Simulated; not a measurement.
# What the image correction does: V_N in GaN

An N vacancy (V_N) in GaN (P6₃mc), in a supercell of 72 atoms, by r²SCAN. The same total energies are turned into formation energies twice: with the image charges screened by the host's static dielectric constant, and with no image correction.

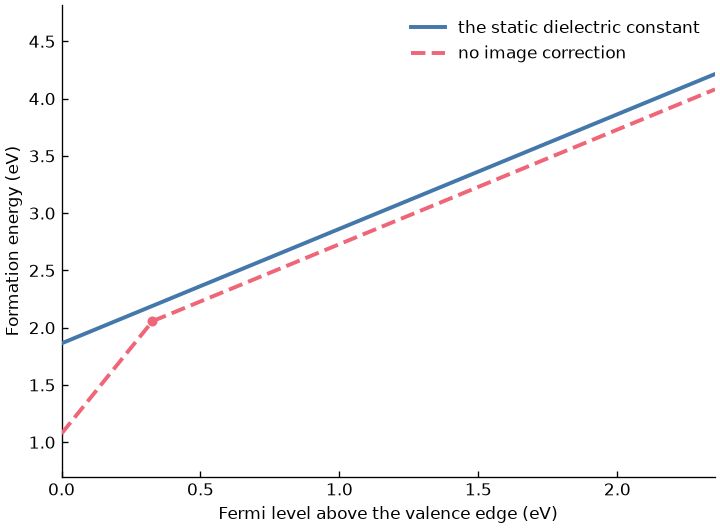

| charge state | static dielectric constant (eV) | no image correction (eV) | difference (eV) |
| --- | --- | --- | --- |
| +3 | 2.27 | 1.07 | −1.20 |
| +2 | 2.04 | 1.50 | −0.53 |
| +1 | 1.86 | 1.73 | −0.13 |
| 0 | 4.31 | 4.31 | 0.00 |
| −1 | 6.98 | 6.84 | −0.13 |

A very large dielectric constant was given, which removes the image correction; the state +3 shifts down by 1.20 eV, while the neutral one stays. The lowest states through the gap then read +3 → +1 in place of +1. Energies are for the Fermi level at the valence edge, with pure elements as references.

Values given without a source come from calculations.

Measured cost of this study's runs, whether or not they are used above, on shared hosts:

| run | level | formula | atoms | charge | k-mesh | cutoff | hardware | runs | wall time |
| --- | --- | --- | --- | --- | --- | --- | --- | --- | --- |
| cell relaxation | r2SCAN | GaN | 4 | 0 | 10×10×6 | 500 eV | 32 threads of Arm Neoverse V2 | 1 | 2.3 s |
| relaxation of atoms | r2SCAN | GaN | 72 | 0 | 1×1×1 | 500 eV | 1 × NVIDIA GB200 (shared by up to 2 runs) with 32 threads of Arm Neoverse V2 | 2 | 2.3 to 4.4 s each |
| SCF | r2SCAN | GaN | 4 | 0 | 10×10×6 | 500 eV | 32 threads of Arm Neoverse V2 | 1 | 0.66 s |
| SCF | r2SCAN | GaN | 72 | 0 | 1×1×1 | 500 eV | 1 × NVIDIA GB200 (shared by up to 2 runs) with 32 threads of Arm Neoverse V2 | 2 | 1.2 to 1.5 s each |
| relaxation of atoms | r2SCAN | Ga36N35 | 71 | -1 to +3 | 1×1×1 | 500 eV | 1 × NVIDIA GB200 (shared by up to 2 runs) with 32 threads of Arm Neoverse V2 | 3 | 5.8 to 8.3 s each |
| relaxation of atoms | r2SCAN, spin-polarised | Ga36N35 | 71 | 0 to +2 | 1×1×1 | 500 eV | 1 × NVIDIA GB200 (shared by up to 2 runs) with 32 threads of Arm Neoverse V2 | 2 | 8.7 to 11 s each |
| relaxation of atoms | r2SCAN | GaN | 4 | 0 | 3×3×2 | 500 eV | 32 threads of Arm Neoverse V2 | 1 | 0.86 s |
| SCF, from a saved state | r2SCAN | Ga36N35 | 71 | -1 to +3 | 2×2×2 | 500 eV | 1 × NVIDIA GB200 (shared by up to 2 runs) with 32 threads of Arm Neoverse V2 | 3 | 3.1 s each |
| SCF and fields at the nuclei, from a saved state | r2SCAN, spin-polarised | Ga36N35 | 71 | 0 to +2 | 2×2×2 | 500 eV | 1 × NVIDIA GB200 (shared by up to 2 runs) with 32 threads of Arm Neoverse V2 | 2 | 8.1 to 8.4 s each |
| SCF and bands | r2SCAN | GaN | 4 | 0 | 6×6×4 | 500 eV | 32 threads of Arm Neoverse V2 | 1 | 1.1 s |
| place-levels (post-processing) | r2SCAN | Ga36N35 | 71 | 0 | – | – | 32 threads of Arm Neoverse V2 | 1 | 0.28 s |
| place-levels (post-processing) (altered settings) | r2SCAN | Ga36N35 | 71 | 0 | – | – | 32 threads of Arm Neoverse V2 | 1 | 0.26 s |

Each time is that of one step. Some steps read the files of earlier runs, which need not all be listed here.
